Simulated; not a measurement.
# C4H6O2: one molecule under many settings, part 2 of 2

Gaussian basis; the settings change from run to run. Earlier steps stand in the parts before.

## 7. revPBE0/aug-pcseg-2

This run has charge +1, multiplicity 2, atoms shaken by 0.03 Å, a point charge of 1.00 e beside it, high accuracy.

Contents of in.yaml:

```yaml
crystal:
  periodic: [false, false, false]
  atoms:
    - {symbol: C, position_ang: [-0.550791, -2.442108, -0.046264]}
    - {symbol: C, position_ang: [-0.501145, -1.272842, 0.452202]}
    - {symbol: O, position_ang: [0.036170, -0.255578, -0.294399]}
    - {symbol: C, position_ang: [0.153802, 1.005240, 0.360516]}
    - {symbol: C, position_ang: [0.700221, 2.040446, -0.482635]}
    - {symbol: O, position_ang: [-0.244139, 1.190732, 1.449041]}
    - {symbol: H, position_ang: [-0.163164, -2.659721, -1.109552]}
    - {symbol: H, position_ang: [-1.008437, -3.354118, 0.424367]}
    - {symbol: H, position_ang: [-0.810041, -0.997587, 1.451954]}
    - {symbol: H, position_ang: [0.060856, 2.077395, -1.443904]}
    - {symbol: H, position_ang: [1.670956, 1.727251, -0.783839]}
    - {symbol: H, position_ang: [0.703615, 2.993431, -0.021176]}
basis:
  gaussian: {orbitals: aug-pcseg-2, point_charges: [{charge: 1.00, position_ang: [4.922, -0.522, 0.831]}]}
total_charge: 1
magnetization: {spin_polarized: true, initial_magnetization: 1}
hamiltonian: {xc: {name: revPBE0}}
accuracy: high
```

The run is started by

```sh
> dft run in.yaml --threads 4 --pin off --events-out ev --progress --plain --max-ram 10444MiB
```

The program printed, cut to the lines that bear on the results:

```text
Functional definition: revPBE0
  name "revPBE0"
  cite "Zhang & Yang, Phys. Rev. Lett. 80, 890 (1998) doi:10.1103/PhysRevLett.80.890"
  cite "Adamo & Barone, J. Chem. Phys. 110, 6158 (1999) doi:10.1063/1.478522"
  cite "Perdew, Burke & Ernzerhof, Phys. Rev. Lett. 77, 3865 (1996) doi:10.1103/PhysRevLett.77.3865"
[...]
6207 factors; integrals over basis functions are off by at most 3.3e-9 eV
[...]
mean field -8326.34582433 eV, -305.9875652442 hartree, gradient 6.3e-8 eV, S^2 0.757981; 2 other end points of the search recorded, 0 dependent functions left out
reference -8326.34583140 eV, -305.9875655039 hartree; 23, 22 occupied and 391, 392 virtual orbitals, 6207 factors
Total energy: -8326.34583140 eV, -305.9875655039 hartree
```

Wall time 2.1 min (4 threads of Arm Neoverse V1, shared host); peak memory 5.4 GiB.

⟨S²⟩ 0.758.

## 8. PBEsol/pcseg-2

Options: coordinates scaled by 0.96.

Contents of in.yaml:

```yaml
crystal:
  periodic: [false, false, false]
  atoms:
    - {symbol: C, position_ang: [-0.527372, -2.376059, -0.094274]}
    - {symbol: C, position_ang: [-0.460519, -1.229162, 0.441850]}
    - {symbol: O, position_ang: [0.043901, -0.213332, -0.226816]}
    - {symbol: C, position_ang: [0.093701, 0.945777, 0.370618]}
    - {symbol: C, position_ang: [0.667935, 1.927066, -0.503495]}
    - {symbol: O, position_ang: [-0.276399, 1.126287, 1.443046]}
    - {symbol: H, position_ang: [-0.191800, -2.547235, -1.062989]}
    - {symbol: H, position_ang: [-0.927362, -3.168195, 0.443426]}
    - {symbol: H, position_ang: [-0.779473, -0.998258, 1.403522]}
    - {symbol: H, position_ang: [0.094148, 2.002880, -1.377284]}
    - {symbol: H, position_ang: [1.631290, 1.628367, -0.788383]}
    - {symbol: H, position_ang: [0.705774, 2.848967, -0.016485]}
basis:
  gaussian: {orbitals: pcseg-2}
hamiltonian: {xc: {name: PBEsol}}
```

Same command.

The program printed:

```text
Functional definition: PBEsol
  name "PBEsol"
  cite "Perdew et al., Phys. Rev. Lett. 100, 136406 (2008) doi:10.1103/PhysRevLett.100.136406"
  cite "Perdew, Burke & Ernzerhof, Phys. Rev. Lett. 77, 3865 (1996) doi:10.1103/PhysRevLett.77.3865"
  parent pbesol
  exchange = pbesol_x
  correlation = pbesol_c
1260 factors; their error is unknown
mean field evaluation 1: about -8283.6088 eV, gradient 9.0e1 eV
mean field evaluation 2: about -8269.1763 eV, gradient 1.2e2 eV
mean field evaluation 4: about -8300.0788 eV, gradient 1.4e1 eV
mean field evaluation 8: about -8300.4739 eV, gradient 2.7e-1 eV
mean field evaluation 16: about -8300.4010 eV, gradient 6.5e-4 eV
mean field -8300.40095612 eV, -305.0341089234 hartree, gradient 2.2e-5 eV, S^2 0.000000; 0 other end points of the search recorded, 0 dependent functions left out
reference -8300.40100793 eV, -305.0341108276 hartree; 23, 23 occupied and 241, 241 virtual orbitals, 1260 factors
Total energy: -8300.40100793 eV, -305.0341108276 hartree
```

Wall time 2.3 s (4 threads of Arm Neoverse V1, shared host); peak memory 0.31 GiB.

## 9. B97M-V/6-31G*

This run has atoms shaken by 0.03 Å.

Contents of in.yaml:

```yaml
crystal:
  periodic: [false, false, false]
  atoms:
    - {symbol: C, position_ang: [-0.542680, -2.449706, -0.115733]}
    - {symbol: C, position_ang: [-0.437467, -1.279760, 0.465044]}
    - {symbol: O, position_ang: [0.023007, -0.196946, -0.236623]}
    - {symbol: C, position_ang: [0.125412, 0.999026, 0.407994]}
    - {symbol: C, position_ang: [0.723730, 1.969958, -0.496690]}
    - {symbol: O, position_ang: [-0.300936, 1.182223, 1.512270]}
    - {symbol: H, position_ang: [-0.217328, -2.649947, -1.069348]}
    - {symbol: H, position_ang: [-0.967212, -3.310104, 0.458827]}
    - {symbol: H, position_ang: [-0.741417, -1.061053, 1.481874]}
    - {symbol: H, position_ang: [0.091785, 2.060676, -1.410716]}
    - {symbol: H, position_ang: [1.700536, 1.688914, -0.792459]}
    - {symbol: H, position_ang: [0.747716, 2.957716, 0.055582]}
basis:
  gaussian: {orbitals: "6-31G*"}
hamiltonian: {xc: {name: B97M-V}}
output: {forces: true}
```

Launched as before.

The program printed, cut to the lines that bear on the results:

```text
Functional definition: B97M-V
  name "B97M-V"
  cite "Mardirossian & Head-Gordon, J. Chem. Phys. 142, 074111 (2015) doi:10.1063/1.4907719"
  cite "Becke, J. Chem. Phys. 107, 8554 (1997) doi:10.1063/1.475007"
  cite "Vydrov & Van Voorhis, J. Chem. Phys. 133, 244103 (2010) doi:10.1063/1.3521275"
  # Of w^i u^j: cxij and so on, Table III.
[...]
  gx(w, u) = cx00 + cx01*u + cx02*u^2 + (cx10 + cx11*u)*w
  gss(w, u) = css00 + css02*u^2 + css10*w + (css32*w^3 + css42*w^4)*u^2
  gos(w, u) = cos00 + cos01*u + cos03*u^3 + cos10*w + cos32*w^3*u^2
[...]
      + integral(e_c_pw_mod_opposite_spin*gos(b97_w_opposite, b97_u_opposite)) + vv10(b, c)
1194 factors; their error is unknown
[...]
mean field -8338.02280971 eV, -306.4166865420 hartree, gradient 2.3e-5 eV, S^2 0.000000; 0 other end points of the search recorded, 0 dependent functions left out
[...]
Atom 2 at     0.023007    -0.196946    -0.236623 Å, force     0.479333    -0.318928    -0.309468 eV/Å
Atom 3 at     0.125412     0.999026     0.407994 Å, force    -0.745261    -0.968458     0.083589 eV/Å
Atom 4 at     0.723730     1.969958    -0.496690 Å, force    -1.085875     2.514285     0.148270 eV/Å
Atom 5 at    -0.300936     1.182223     1.512270 Å, force     0.045935     0.247300     0.633154 eV/Å
Atom 6 at    -0.217328    -2.649947    -1.069348 Å, force     0.629281    -0.286154    -2.219987 eV/Å
Atom 7 at    -0.967212    -3.310104     0.458827 Å, force     0.516893     0.963883    -0.530675 eV/Å
Atom 8 at    -0.741417    -1.061053     1.481874 Å, force     0.028536     0.017593    -0.108840 eV/Å
Atom 9 at     0.091785     2.060676    -1.410716 Å, force     0.503927     0.003225     0.580023 eV/Å
Atom 10 at     1.700536     1.688914    -0.792459 Å, force     1.062239    -0.309790    -0.378484 eV/Å
Atom 11 at     0.747716     2.957716     0.055582 Å, force     0.074417    -1.051757    -0.887958 eV/Å
Dipole moment:     0.160573    -0.015706    -0.327054 e Å
```

Run time: 5.5 s. Hardware: 4 threads of Arm Neoverse V1, shared host.

Largest force 3.024 eV/Å, dipole 1.75 D.

## 10. SVWN5/def2-TZVP

Set apart from the defaults: a point charge of 0.50 e beside it, high accuracy, the search for lower states set to full.

Contents of in.yaml:

```yaml
crystal:
  periodic: [false, false, false]
  atoms:
    - {symbol: C, position_ang: [-0.549346, -2.475062, -0.098202]}
    - {symbol: C, position_ang: [-0.479707, -1.280377, 0.460260]}
    - {symbol: O, position_ang: [0.045730, -0.222220, -0.236267]}
    - {symbol: C, position_ang: [0.097605, 0.985185, 0.386060]}
    - {symbol: C, position_ang: [0.695766, 2.007360, -0.524474]}
    - {symbol: O, position_ang: [-0.287915, 1.173216, 1.503173]}
    - {symbol: H, position_ang: [-0.199791, -2.653369, -1.107280]}
    - {symbol: H, position_ang: [-0.966002, -3.300204, 0.461902]}
    - {symbol: H, position_ang: [-0.811951, -1.039852, 1.462002]}
    - {symbol: H, position_ang: [0.098071, 2.086334, -1.434671]}
    - {symbol: H, position_ang: [1.699261, 1.696216, -0.821232]}
    - {symbol: H, position_ang: [0.735181, 2.967673, -0.017172]}
basis:
  gaussian: {orbitals: def2-TZVP, point_charges: [{charge: 0.50, position_ang: [5.707, -0.788, 0.352]}]}
hamiltonian: {xc: {name: SVWN5}}
accuracy: high
scf: {lower_state_search: full}
output: {forces: true}
```

Launched as before.

The program printed, cut to the lines that bear on the results:

```text
Functional definition: SVWN5
  name "SVWN5"
  cite "Dirac, Proc. Camb. Phil. Soc. 26, 376 (1930) doi:10.1017/S0305004100016108"
  cite "Slater, Phys. Rev. 81, 385 (1951) doi:10.1103/PhysRev.81.385"
  cite "Vosko, Wilk & Nusair, Can. J. Phys. 58, 1200 (1980) doi:10.1139/p80-159"
[...]
4124 factors; integrals over basis functions are off by at most 3.2e-8 eV
[...]
mean field -8274.67895858 eV, -304.0888429491 hartree, gradient 2.5e-8 eV, S^2 0.000000; 0 other end points of the search recorded, 0 dependent functions left out
[...]
reference -8274.67896251 eV, -304.0888430935 hartree; 23, 23 occupied and 199, 199 virtual orbitals, 4124 factors
Total energy: -8274.67896251 eV, -304.0888430935 hartree
Atom 0 at    -0.549346    -2.475062    -0.098202 Å, force     0.065591     0.237355     0.106017 eV/Å
Atom 1 at    -0.479707    -1.280377     0.460260 Å, force     0.191667     0.114979    -0.404430 eV/Å
Atom 2 at     0.045730    -0.222220    -0.236267 Å, force    -0.018324    -0.250858    -0.013639 eV/Å
Atom 3 at     0.097605     0.985185     0.386060 Å, force     0.163540     0.251052    -0.393237 eV/Å
Atom 4 at     0.695766     2.007360    -0.524474 Å, force    -0.240830    -0.420110     0.361830 eV/Å
Atom 5 at    -0.287915     1.173216     1.503173 Å, force    -0.095717    -0.027265     0.336114 eV/Å
Atom 6 at    -0.199791    -2.653369    -1.107280 Å, force     0.093949    -0.041599    -0.341341 eV/Å
Atom 7 at    -0.966002    -3.300204     0.461902 Å, force    -0.143533    -0.257502     0.176481 eV/Å
Atom 8 at    -0.811951    -1.039852     1.462002 Å, force    -0.133266     0.183345     0.398928 eV/Å
Atom 9 at     0.098071     2.086334    -1.434671 Å, force    -0.149705     0.021956    -0.268004 eV/Å
Atom 10 at     1.699261     1.696216    -0.821232 Å, force     0.270609    -0.078728    -0.125042 eV/Å
Atom 11 at     0.735181     2.967673    -0.017172 Å, force    -0.001410     0.276822     0.156445 eV/Å
Dipole moment:     0.052262    -0.025981    -0.353197 e Å
```

Run time: 15 s. Hardware: 4 threads of Arm Neoverse V1, shared host; peak memory 1.2 GiB.

Largest force 0.604 eV/Å, dipole 1.72 D.

## 11. The runs in one table

| level | charge | multiplicity | geometry | functions | energy (eV) | time |
| --- | --- | --- | --- | --- | --- | --- |
| PBEsol/aug-cc-pVDZ | 0 | 1 | relaxed | 192 | -8298.964 | 2.3 s |
| SPW92/cc-pVTZ | 1 | 2 | relaxed | 264 | -8264.551 | 6.5 s |
| PBE-QIDH/cc-pVTZ-DK | -1 | 2 | shaken | 264 | -8331.716 | 71 s |
| CAM-B3LYP/def2-TZVPP | 0 | 1 | relaxed | 270 | -8339.298 | 24 s |
| r2SCANh/def2-SVP | 0 | 1 | relaxed | 114 | -8328.187 | 2 s |
| revPBE0/aug-pcseg-2 | 1 | 2 | shaken, point charge | 414 | -8326.346 | 2.1 min |
| PBEsol/pcseg-2 | 0 | 1 | scaled | 264 | -8300.401 | 2.3 s |
| B97M-V/6-31G* | 0 | 1 | shaken | 102 | -8338.023 | 5.5 s |
| SVWN5/def2-TZVP | 0 | 1 | relaxed, point charge | 222 | -8274.679 | 15 s |

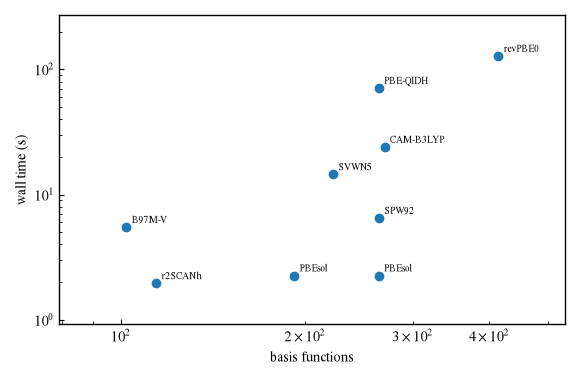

Wall time against the number of basis functions (shared host).

## 12. What came out

The summary covers parts 1 to 2.

| quantity | value |
| --- | --- |
| runs | 9 |
| quickest | r2SCANh/def2-SVP, 2 s |
| slowest | revPBE0/aug-pcseg-2, 2.1 min |
| spread of total energies, same state and geometry | 40.3 eV |

In words: Run time spans a factor of 65, from r2SCANh/def2-SVP to revPBE0/aug-pcseg-2. The jobs differ in tasks and options as well as level. The totals spread over 40 eV; they can't be compared across methods or bases. At the PBE0-D4/def2-TZVP geometry and in the same state, runs without warnings or point charges leave forces up to 0.34 eV/Å (r2SCANh/def2-SVP), against 3.0 eV/Å where the atoms were moved.
